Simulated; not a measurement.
# Zr vacancy in BaZrO₃: how the atoms around it move

A Zr vacancy in BaZrO₃, a crystal with space group I4/mcm: neutral, in a supercell of 39 atoms whose total spin moment was set to 2 μB. The atoms were relaxed with PBEsol.

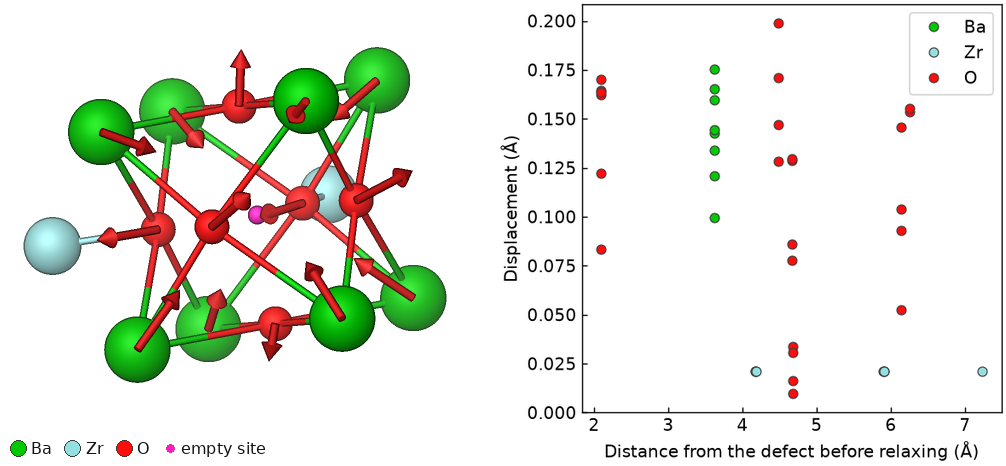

Left: the surroundings of the defect before relaxing, with arrows 9 times as long as the displacements. Right: how far each atom moves.

The nearest neighbours of the empty site are six O. Their distance from it grows from 2.09 to 2.18 Å on average. Most of their motion is sideways. The largest displacement is 0.20 Å; beyond 4.2 Å, half the shortest distance between a defect and its periodic image, no atom moves by more than 0.20 Å.

Cost of the run (relaxation of atoms, PBEsol, spin-polarised, Ba8Zr7O24, 39 atoms, k-mesh 1×1×1, cutoff 420 eV): 96 s of wall time on 4 threads of Intel Xeon Platinum 8488C (Sapphire Rapids), shared host.
